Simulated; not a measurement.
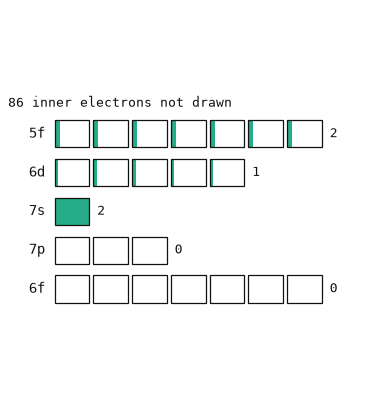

The outer shells as the input fills them: a box for each of the 2l + 1 orbitals, shaded by the share of the shell that is filled, with the electron count at the right.

Atomic calculation for Pa

System: a free Pa atom in the configuration [Rn] 5f2 6d1 7s2 (high spin).
Method: scalar-relativistic Kohn-Sham, LDA (Slater exchange, VWN5 correlation), spin-polarised, spherical densities, point nucleus (the in-house radial solver).

### Results in brief

| quantity | value |
| --- | --- |
| outcome | converged |
| total energy | −27192.3235 hartree |
| kinetic energy | 31867.2142 hartree |
| electron–nucleus energy | −68756.3723 hartree |
| Hartree energy | 10146.0444 hartree |
| exchange–correlation energy | −449.209783 hartree |
| radius at density 0.001 e/bohr³ | 5.40 bohr |
| SCF iterations | 14 |
| hardware | 1 CPU thread, shared host |

### The input
```
Z 91
configuration [Rn] 5f2 6d1 7s2 7p0 6f0
relativity scalar-relativistic
functional lda,vwn5
spin polarised
nucleus point
c 137.035999084
```

Energies in input and log are in hartree, lengths in bohr.

### The program's output
```
1s      1   1.0000       -4151.58056908
2s      1   1.0000        -773.02496940
2p      1   3.0000        -644.45528005
3s      1   1.0000        -194.39928775
3p      1   3.0000        -158.63116396
3d      1   5.0000        -127.12872018
4s      1   1.0000         -49.12548254
4p      1   3.0000         -37.44034405
4d      1   5.0000         -25.52911622
4f      1   7.0000         -12.82964661
5s      1   1.0000         -10.83646621
5p      1   3.0000          -7.24299046
5d      1   5.0000          -3.43437008
5f      1   2.0000          -0.10699946
6s      1   1.0000          -1.70346689
6p      1   3.0000          -0.84339077
6d      1   1.0000          -0.10244347
7s      1   1.0000          -0.16619633
7p      1   0.0000          -0.04863205
6f      1   0.0000           0.00027128
1s      2   1.0000       -4151.58061613
2s      2   1.0000        -773.02433933
2p      2   3.0000        -644.45474114
3s      2   1.0000        -194.39379210
3p      2   3.0000        -158.62551324
3d      2   5.0000        -127.12407259
4s      2   1.0000         -49.12105640
4p      2   3.0000         -37.43625375
4d      2   5.0000         -25.52465172
4f      2   7.0000         -12.82347738
5s      2   1.0000         -10.81606504
5p      2   3.0000          -7.21660147
5d      2   5.0000          -3.40090752
5f      2   0.0000          -0.06715162
6s      2   1.0000          -1.66072137
6p      2   3.0000          -0.80319828
6d      2   0.0000          -0.07596826
7s      2   1.0000          -0.14732564
7p      2   0.0000          -0.04047312
6f      2   0.0000           0.00027128
Etot -27192.323481970554
Ekin 31867.21421494714
Encl -68756.37226456754
Eh 10146.044350151788
Exc -449.20978250193593
err 1.1140154646821287e-08
it 14
```

### Orbitals

| orbital | occupation | energy (eV) | ⟨r⟩ (bohr) | outer maximum (bohr) |
| --- | --- | --- | --- | --- |
| 1s down | 1 | −112970.3 | 0.01387 | 0.00828 |
| 1s up | 1 | −112970.3 | 0.01387 | 0.00828 |
| 2s up | 1 | −21035.1 | 0.05825 | 0.0491 |
| 2s down | 1 | −21035.1 | 0.05825 | 0.0491 |
| 2p up | 3 | −17536.5 | 0.05414 | 0.0419 |
| 2p down | 3 | −17536.5 | 0.05414 | 0.0419 |
| 3s up | 1 | −5289.9 | 0.1503 | 0.139 |
| 3s down | 1 | −5289.7 | 0.1503 | 0.139 |
| 3p up | 3 | −4316.6 | 0.1543 | 0.141 |
| 3p down | 3 | −4316.4 | 0.1543 | 0.141 |
| 3d up | 5 | −3459.3 | 0.1403 | 0.116 |
| 3d down | 5 | −3459.2 | 0.1403 | 0.116 |
| 4s up | 1 | −1336.8 | 0.3260 | 0.310 |
| 4s down | 1 | −1336.7 | 0.3260 | 0.310 |
| 4p up | 3 | −1018.8 | 0.3509 | 0.331 |
| 4p down | 3 | −1018.7 | 0.3509 | 0.331 |
| 4d up | 5 | −694.683 | 0.3645 | 0.334 |
| 4d down | 5 | −694.561 | 0.3644 | 0.334 |
| 4f up | 7 | −349.112 | 0.3623 | 0.290 |
| 4f down | 7 | −348.945 | 0.3623 | 0.290 |
| 5s up | 1 | −294.875 | 0.6817 | 0.646 |
| 5s down | 1 | −294.320 | 0.6812 | 0.645 |
| 5p up | 3 | −197.092 | 0.7683 | 0.718 |
| 5p down | 3 | −196.374 | 0.7675 | 0.717 |
| 5d up | 5 | −93.454 | 0.9077 | 0.816 |
| 5d down | 5 | −92.543 | 0.9063 | 0.815 |
| 6s up | 1 | −46.354 | 1.506 | 1.38 |
| 6s down | 1 | −45.191 | 1.507 | 1.38 |
| 6p up | 3 | −22.950 | 1.862 | 1.65 |
| 6p down | 3 | −21.856 | 1.868 | 1.65 |
| 7s up | 1 | −4.522 | 4.051 | 3.49 |
| 7s down | 1 | −4.009 | 4.187 | 3.57 |
| 5f up | 2 | −2.912 | 1.604 | 1.11 |
| 6d up | 1 | −2.788 | 3.253 | 2.47 |
| 6d down | 0 | −2.067 | 3.450 | 2.51 |
| 5f down | 0 | −1.827 | 1.636 | 1.11 |
| 7p up | 0 | −1.323 | 5.903 | 4.94 |
| 7p down | 0 | −1.101 | 6.220 | 5.17 |

### Slater integrals of the outer shells (hartree)

| integral | value |
| --- | --- |
| F0(6d,6d) | 0.2798 |
| F2(6d,6d) | 0.1429 |
| F4(6d,6d) | 0.0932 |
| F0(6d,5f) | 0.3474 |
| F2(6d,5f) | 0.1188 |
| F4(6d,5f) | 0.0653 |
| G1(6d,5f) | 0.0875 |
| G3(6d,5f) | 0.0601 |
| G5(6d,5f) | 0.0438 |
| F0(6d,7s) | 0.2431 |
| G2(6d,7s) | 0.0978 |
| F0(6d,6p) | 0.3409 |
| F2(6d,6p) | 0.1486 |
| G1(6d,6p) | 0.1523 |

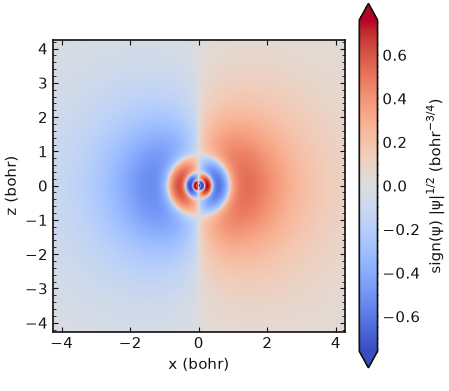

The 6p(x) orbital of down spin. In the xz plane through the nucleus, the colour gives the signed square root of ψ. The radial function comes from the spherical calculation and is multiplied by a real spherical harmonic; the overall sign is chosen so that the largest lobe of P(r) is positive; at the scalar-relativistic level it is the large component. It has the nodal plane yz and 4 radial nodes, at r = 0.0604, 0.172, 0.397 and 0.906 bohr; only the outer 3 can be made out at this scale. The outermost maximum of P² lies at 1.65 bohr, ⟨r⟩ = 1.87 bohr, 90 % of the charge lies within 2.70 bohr, and the eigenvalue is −21.9 eV, with 3 electrons in the shell for this spin.

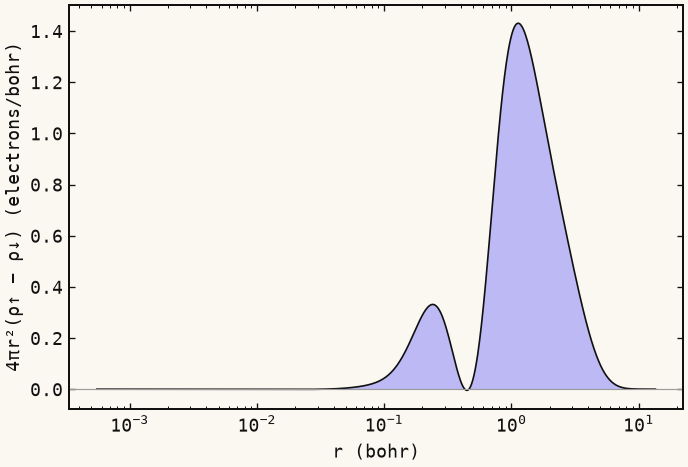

The radial spin density. The curve integrates to 3 unpaired electrons, held by 5f (+2) and 6d (+1). Its largest value, 1.43 electrons/bohr, lies near r = 1.1 bohr. Regions of the opposite sign are negligible.

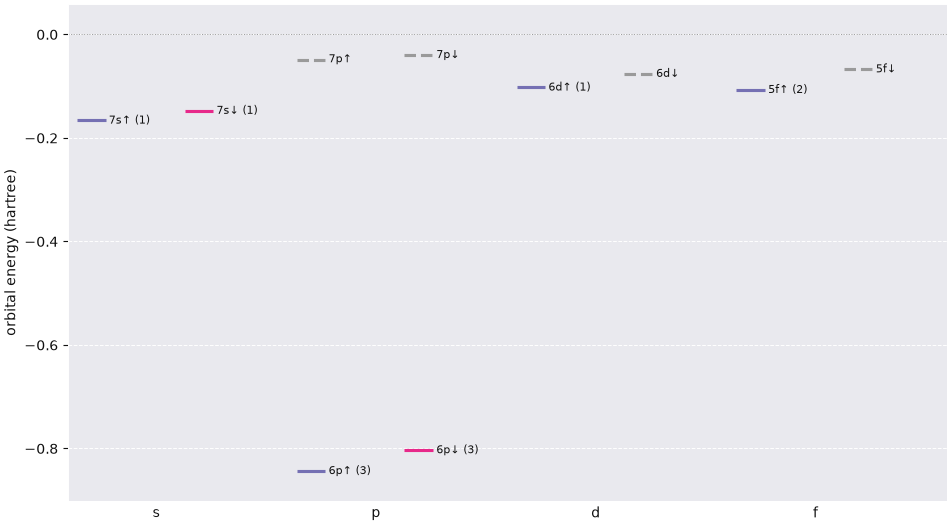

The outer levels are drawn by angular momentum (occupations in brackets, up spins at the left of each column and down spins at the right, empty levels dashed). The highest occupied level is 6d up at −0.102 hartree. From the top down the occupied levels run 6d up (−0.102 hartree), 5f up (−0.107 hartree), 7s down (−0.147 hartree), 7s up (−0.166 hartree), 6p down (−0.803 hartree), 6p up (−0.843 hartree). The lowest empty level drawn is 6d down at −0.0760 hartree. The largest exchange splitting (down less up) among the shells drawn in both spins is that of 6p, 0.0402 hartree.

Time and hardware: the run behind this took 0.49 s of wall time on one thread (processor not recorded).
